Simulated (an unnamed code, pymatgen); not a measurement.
# The cell of Li₂CO₃ by four functionals, against the measured one

Li₂CO₃ (space group C2/c, No. 15); a = 8.359 Å, b = 4.974 Å, c = 6.194 Å and β = 114.8°, as measured (doi:10.1016/S0022-3697(97)00209-6). The cell and the atoms were relaxed at zero pressure with four functionals in the unnamed code.

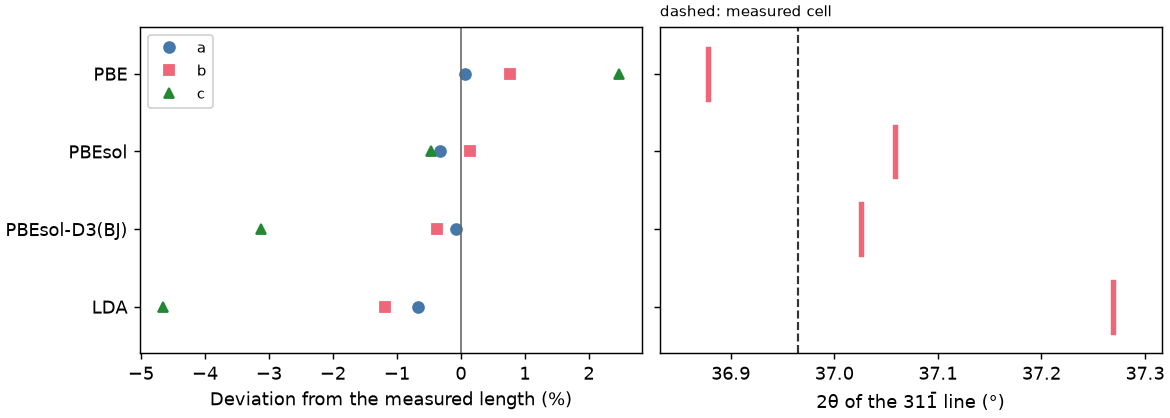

PBEsol comes closest to the measured volume (−0.3 %); LDA gives the smallest cell (−7.4 %) and PBE the largest (+3.9 %). LDA, PBEsol and PBE follow in their usual order: LDA binds most strongly, PBE least. The dispersion correction in PBEsol-D3(BJ) makes the cell's volume 3.9 % smaller than with PBEsol alone, most of all along c. In a powder pattern that matters: with Cu Kα₁ radiation (1.5406 Å) the (311̄) line stands at 36.97° for the measured cell and between 36.88° and 37.27° for the computed ones. The computed cells leave out thermal expansion and zero-point motion, which usually make a real cell slightly larger; the temperature of the measurement isn't recorded.

| functional | a (Å) | b (Å) | c (Å) | volume (%) |
| --- | --- | --- | --- | --- |
| measured | 8.359 | 4.974 | 6.194 |  |
| LDA | 8.303 | 4.915 | 5.905 | −7.4 |
| PBEsol-D3(BJ) | 8.352 | 4.955 | 6.000 | −4.2 |
| PBEsol | 8.331 | 4.981 | 6.164 | −0.3 |
| PBE | 8.364 | 5.012 | 6.347 | +3.9 |

What the underlying runs cost (Li2CO3), all on 4 threads of Arm Neoverse V1, shared host:

| program | run | level | atoms | k-mesh | cutoff | wall time |
| --- | --- | --- | --- | --- | --- | --- |
| pymatgen | X-ray powder pattern | – | – | – | – | 2.4 s |
| unnamed code | cell relaxation | PBEsol | 12 | 7×7×5 | 420 eV | 37 s |
| unnamed code | cell relaxation | PBEsol-D3(BJ) | 12 | 7×7×5 | 420 eV | 75 s |
| unnamed code | cell relaxation | LDA | 12 | 7×7×5 | 420 eV | 90 s |
| unnamed code | cell relaxation | PBE | 12 | 7×7×5 | 420 eV | 69 s |
